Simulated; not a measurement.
# LuAgO2: single-point calculation

- system: LuAgO2 (R-3m, 4 atoms in the cell)
- method: DFT PBEsol, scalar-relativistic, plane waves, PAW; levels and slopes on a dense k mesh at the converged density, no spin polarisation

The structure derives from a Materials Project entry.

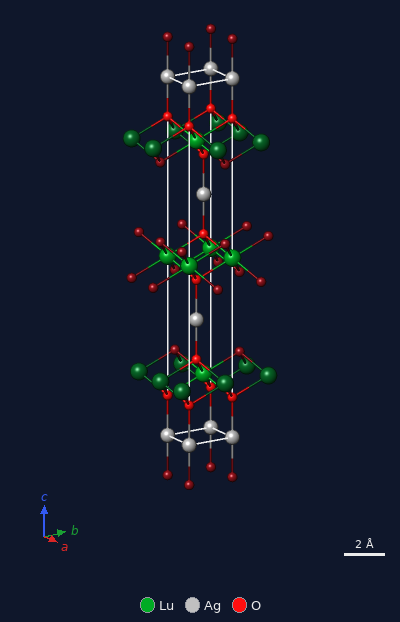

*The structure as given in the input (ball-and-stick view of the cell 3 times as large as that of the calculation, set on its symmetry axes, seen slightly off an axis; neighbours outside the cell are drawn fainter).*

Near neighbours in the crystal (not all of them lie inside the picture): Lu has 6 O at 2.20 Å; Ag has 2 O at 2.07 Å; O has 1 Ag at 2.07 Å and 3 Lu at 2.20 Å.

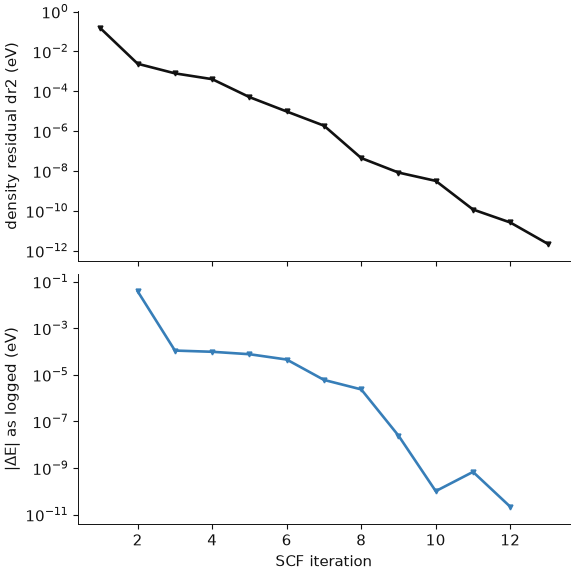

*Convergence of the self-consistent field: density residual dr2 and size of the energy change against the SCF iteration.*

The residual falls at every step.

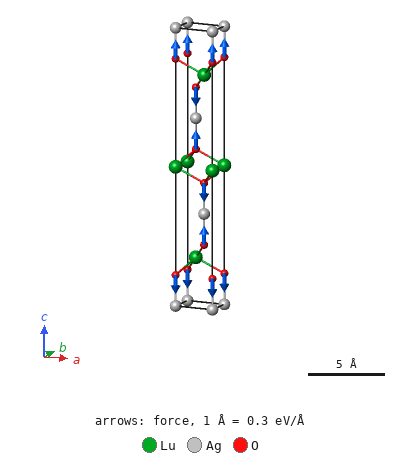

*Forces on the atoms as blue arrows (ball-and-stick view of the cell 3 times as large as that of the calculation, set on its symmetry axes, seen slightly off an axis).*

The largest act on O3, O4 (0.38 eV/Å). Atoms are counted from 1 in the order of the input and aren't labelled in the picture. The geometry is not a stationary point of this energy.

The input that produced these results follows, with the program's output.

Input:
```yaml
crystal:
  lattice:
    - [1.68680214, 0.97387567, 6.19663095]
    - [-1.68680214, 0.97387567, 6.19663095]
    - [0.0, -1.94775134, 6.19663095]
  atoms:
    - { symbol: Lu, position: [0.5, 0.5, 0.5] }
    - { symbol: Ag, position: [0.0, 0.0, 0.0] }
    - { symbol: O, position: [0.88889974, 0.88889974, 0.88889974] }
    - { symbol: O, position: [0.11110026, 0.11110026, 0.11110026] }
basis:
  ecutwfc: 420
kpoints:
  mp_grid: { grid: [18, 18, 18] }
hamiltonian:
  xc: pbesol
scf:
  occupations: { method: gaussian, width: 0.05 }
output:
  forces: true
  eigenvalues: true
  eigenstates:
    nscf_kmesh: { grid: [18, 18, 18] }
    top_band: c6
    de_dk: true
    localisation: true
  stress: true
checkpoint:
  write: ck
  compress: false
  write_wavefunctions: false
  write_every: 100000
```

Command:
```bash
dft run input.yaml --threads 1 --pin off --max-ram 3072MiB --backend cpu --events-out ev --progress --plain --runs-dir out
```

The program's output:
```
basis.fft_grid_basis auto: the FFT boxes are laid along the combinations [[1, 0, -1], [0, 1, -1], [0, 0, 1]] of the cell's own vectors, 3.374, 3.374 and 6.496 Å long. The dense box has 24×24×45 points. Along the cell's own vectors, as sized, it would have 45×45×45, 3.52 times as many. Of the 12 symmetry operations that the crystal satisfies within crystal.symmetry.tolerance (time reversal apart; of a slab, those that keep its plane) the dense box along the cell's own vectors carries 12, and the one as laid loses 8 of those. basis.fft_grid_basis: typed keeps the cell's own vectors: state it where this run's energies or levels are differenced outside the engine with another run's, or held beside a run that keeps those vectors.
Engine: dft, x86_64-unknown-linux-gnu
Pseudopotentials: kind: paw
Pseudopotential: Lu, paw, valence charge 25, recommended cutoff 420 eV (normal), Lu.paw
Pseudopotential: Ag, paw, valence charge 19, recommended cutoff 420 eV (normal), Ag.paw
Pseudopotential: O, paw, valence charge 6, recommended cutoff 420 eV (normal), O.paw
Functional definition: PBEsol
  exchange = pbesol_x
  correlation = pbesol_c
Crystal: 4 atoms, lattice volume = 61.077 Å³
Basis set: ecut = 420 eV, 1209 PW (Γ), FFT grids on a1−a3, a2−a3, a3, exchange–correlation on 48×48×90 points (8 copies of the dense FFT grid, shifted against one another)
Bands: 34, of which v1, the nominal top of the filled ones, is band 28 counted from 1 (27 counted from 0)
Symmetry: 12 space group operations
Space group: R-3m (ITA 166), of the structure as read, at distance tolerance 3.9e-5 Å
k-points: 580 of 5832
Non-local potential: Lu, projectors of the file, l = 0: 3, l = 1: 2, l = 2: 2, l = 3: 3
Non-local potential: Ag, projectors of the file, l = 0: 3, l = 1: 2, l = 2: 2, l = 3: 1
Non-local potential: O, projectors of the file, l = 0: 2, l = 1: 2, l = 2: 1
PAW form: soft (Blöchl's): semilocal exchange-correlation on the pseudo side does not see the compensation charge
PAW frozen core: Lu, regenerated for the run's functional, and the local potential with it (the file was generated under x = pbe(κ = 0.804, μ = 0.2195149727645171), c = pbe(β = 0.06672455060314922))
PAW frozen core: Ag, regenerated for the run's functional, and the local potential with it (the file was generated under x = pbe(κ = 0.804, μ = 0.2195149727645171), c = pbe(β = 0.06672455060314922))
PAW frozen core: O, regenerated for the run's functional, and the local potential with it (the file was generated under x = pbe(κ = 0.804, μ = 0.2195149727645171), c = pbe(β = 0.06672455060314922))
PAW one-centre angular grid: Lu, 590 points (default); XC on 64 Gauss nodes
PAW one-centre angular grid: Ag, 590 points (default); XC on 64 Gauss nodes
PAW one-centre angular grid: O, 110 points (default); XC on 64 Gauss nodes
Initial density: superposition of atomic densities (neutral atoms: chi_scale 0, normalization atom), corrected by the library's trained network
Initial wavefunctions: pseudopotential atomic-orbital guess
Functional: x = pbesol(κ = 0.804, μ = 0.12345679012345678), c = pbesol(β = 0.046)
SCF iter   1: F=—  HF=-23259.433973 eV  |F-HF|=—  |Δ(HF+E_count)|=         —  Δρ=1.62e-2  dr2=1.45e-1  ethr=1.77e-3  ⟨swp⟩=5.1  Hψ=91952  notcnv=0  defer=57
preconditioner: auto → Resta (q_TF=auto, 2.689 Å⁻¹)  ε∞=7.1  [insulator: Δε(μ)=2.032 eV  Ē_g=13.016 eV  σ=0.050 eV  W_gap=1.00  n_scr=22 (ndim 8)  ℏωp=32.2 eV  f_vac=0.081  D(μ)=0.00/eV (n_scr^D=0)  ε∞_Penn≈7.1]
SCF iter   2: F=—  HF=-23259.395702 eV  |F-HF|=—  |Δ(HF+E_count)|=   3.83e-2  Δρ=2.58e-3  dr2=2.39e-3  ethr=2.60e-4  ⟨swp⟩=2.8  Hψ=42065  notcnv=0  defer=694
SCF iter   3: F=—  HF=-23259.395592 eV  |F-HF|=—  |Δ(HF+E_count)|=   1.10e-4  Δρ=1.33e-3  dr2=7.89e-4  ethr=4.27e-6  ⟨swp⟩=2.0  Hψ=35239  notcnv=0  defer=694
SCF iter   4: F=—  HF=-23259.395690 eV  |F-HF|=—  |Δ(HF+E_count)|=   9.75e-5  Δρ=7.92e-4  dr2=4.03e-4  ethr=1.41e-6  ⟨swp⟩=2.0  Hψ=34727  notcnv=0  defer=694
SCF iter   5: F=—  HF=-23259.395613 eV  |F-HF|=—  |Δ(HF+E_count)|=   7.67e-5  Δρ=2.75e-4  dr2=5.07e-5  ethr=7.19e-7  ⟨swp⟩=2.1  Hψ=34823  notcnv=0  defer=694
SCF iter   6: F=—  HF=-23259.395567 eV  |F-HF|=—  |Δ(HF+E_count)|=   4.53e-5  Δρ=1.28e-4  dr2=9.61e-6  ethr=9.06e-8  ⟨swp⟩=2.2  Hψ=37393  notcnv=0  defer=694
SCF iter   7: F=—  HF=-23259.395574 eV  |F-HF|=—  |Δ(HF+E_count)|=   6.05e-6  Δρ=6.69e-5  dr2=1.87e-6  ethr=1.72e-8  ⟨swp⟩=2.0  Hψ=34099  notcnv=0  defer=694
SCF iter   8: F=—  HF=-23259.395571 eV  |F-HF|=—  |Δ(HF+E_count)|=   2.37e-6  Δρ=9.15e-6  dr2=4.43e-8  ethr=3.34e-9  ⟨swp⟩=2.2  Hψ=35635  notcnv=0  defer=694
SCF iter   9: F=—  HF=-23259.395571 eV  |F-HF|=—  |Δ(HF+E_count)|=   2.46e-8  Δρ=3.67e-6  dr2=8.28e-9  ethr=7.91e-11  ⟨swp⟩=2.9  Hψ=39863  notcnv=0  defer=694
SCF iter  10: F=—  HF=-23259.395571 eV  |F-HF|=—  |Δ(HF+E_count)|=  1.02e-10  Δρ=2.97e-6  dr2=3.17e-9  ethr=1.48e-11  ⟨swp⟩=3.2  Hψ=45837  notcnv=0  defer=694
SCF iter  11: F=—  HF=-23259.395571 eV  |F-HF|=—  |Δ(HF+E_count)|=  6.84e-10  Δρ=5.43e-7  dr2=1.16e-10  ethr=5.67e-12  ⟨swp⟩=2.2  Hψ=34586  notcnv=0  defer=694
SCF iter  12: F=—  HF=-23259.395571 eV  |F-HF|=—  |Δ(HF+E_count)|=  2.18e-11  Δρ=2.36e-7  dr2=2.59e-11  ethr=1.00e-12  ⟨swp⟩=2.5  Hψ=34654  notcnv=0  defer=694
SCF iter  13: F=-23259.395571 eV  HF=-23259.395571 eV  |F-HF|=7.28e-12  |Δ(HF+E_count)|=    0.00e0  Δρ=7.09e-8  dr2=2.24e-12  ethr=1.00e-12  ⟨swp⟩=13.8  Hψ=138710  notcnv=0
SCF 1 converged in 13 iterations: F = -23259.395571 eV  dr2 = 2.24e-12
  greatest PAW one-centre occupation: 1.001 electrons in one spin orbital (limit 2), on the Ag atom at site 1 (counted from 0), in its partial waves of l = 0
NSCF: frozen V_eff on 580 k-points
SCF converged after 13 iterations
Free energy (F): -23259.395571 eV
Harris-Foulkes:  -23259.395571 eV  (|F-HF|=7.28e-12)
Internal energy: -23259.395571 eV  (E = F + TS)
E sigma→0 (E₀):  -23259.395571 eV
Fermi energy:    12.223716 eV
--- Per-component energies (eV) ---
  E_band       = -288.708019
  E_kinetic    = 1298.632762
  E_local      = -10405.052904  (includes V_loc(G=0)·N_el)
  E_nonlocal   = 763.585427
  E_hartree    = 4434.404972
  E_xc         = -546.349682
  E_vxc        = -679.477891  (∫ρ·V_xc dr)
  E_paw        = -11395.971103  (= ΣΔE_a)
  E_vpaw       = -135.210524  (= ΣTr[D̂ρ^β])
  E_aug_tail   = 0.005132  (compensation charges beyond the density's cutoff)
  E_ewald      = -7410.235659
  E_core_change = 1.585483  (= ΣΔE_core)
  E_smearing   = -0.000000  (= −TS)
  E_closure    = 0.000000  (closes the sum)
  Σ components = -23259.395571   (vs F -23259.395571, Δ=0.00e0)
--- Forces (eV/Å), atoms counted from 1 ---
  atom   1  Lu     0.00000000     0.00000000    -0.00000000
  atom   2  Ag    -0.00000000     0.00000000     0.00000000
  atom   3  O      0.00000000    -0.00000000     0.38394042
  atom   4  O     -0.00000000     0.00000000    -0.38394042
  max |Σ_I F_I| component: 4.63e-18 eV/Å
--- Stress (GPa, compression-positive) ---
        1.662830      -0.000000      -0.000000
       -0.000000       1.662830      -0.000000
       -0.000000       0.000000      -1.447704
  P = ⅓ Tr σ = 0.6260 GPa (6.260 kbar)
--- Band table (eV; the first three rows and the last of 580) ---
  k-point 0: bands = ["-79.0385", "-42.6330", "-42.5102", "-42.5102", "-42.3989", "-13.5364", "-12.9662", "-12.9662", "-6.4485", "-4.9873", "5.3289", "7.2343", "7.2343", "7.7703", "8.0056", "8.4204", "8.4204", "8.4799", "8.4799", "8.9127", "8.9773", "8.9773", "9.0675", "9.3737", "9.3737", "9.8877", "10.4738", "10.4738", "13.2530", "17.3542", "17.3542", "17.5601", "17.6086", "19.8569"]
  k-point 1: bands = ["-79.0385", "-42.6329", "-42.5107", "-42.5103", "-42.3979", "-13.5289", "-12.9997", "-12.9710", "-6.4041", "-5.0096", "5.3574", "7.1932", "7.2498", "7.8055", "8.0419", "8.4065", "8.4177", "8.4740", "8.5022", "8.9128", "8.9769", "8.9783", "9.0603", "9.3553", "9.3830", "9.9251", "10.3836", "10.4512", "13.3278", "17.2084", "17.4159", "17.5755", "17.7556", "19.8689"]
  k-point 2: bands = ["-79.0384", "-42.6328", "-42.5122", "-42.5107", "-42.3948", "-13.5072", "-13.0937", "-12.9848", "-6.2791", "-5.0727", "5.4397", "7.1038", "7.2941", "7.8914", "8.1099", "8.3690", "8.4141", "8.4765", "8.5624", "8.9128", "8.9753", "8.9817", "9.0429", "9.3070", "9.4022", "10.0174", "10.1664", "10.3951", "13.5186", "16.9791", "17.5931", "17.6583", "17.9521", "19.9267"]
  k-point 579: bands = ["-79.0385", "-42.6332", "-42.5102", "-42.5102", "-42.3986", "-13.5408", "-12.9662", "-12.9662", "-6.2989", "-5.1818", "6.5026", "6.7681", "7.6968", "7.6968", "7.8292", "7.9233", "7.9233", "8.4790", "8.4790", "8.9068", "8.9394", "8.9394", "8.9947", "8.9947", "9.0675", "9.3617", "11.0207", "11.0207", "14.8367", "15.1716", "17.2949", "17.2949", "18.8045", "20.5699"]
--- Fermi surface from the table of eigenstates not read: on its mesh, or on one of the eight of every second point, the electrons fill whole bands (an insulator's do; a metal wants a denser output.eigenstates.nscf_kmesh) ---
```

Summary:

| quantity | value |
| --- | --- |
| outcome | converged |
| space group (tolerance 0.01 Å) | R-3m (166) |
| electrons treated | 56 |
| free energy | −23259.3956 eV |
| Fermi energy | 12.224 eV |
| gap on the k-point mesh | 2.06 eV |
| pressure | 0.63 GPa |
| largest force (length of the vector) | 0.384 eV/Å |
| hardware | 1 thread of Intel Xeon (Sapphire Rapids), 16 GiB of memory available, shared host |
| wall time | 2.1 min |
| peak memory | 1.1 GiB |
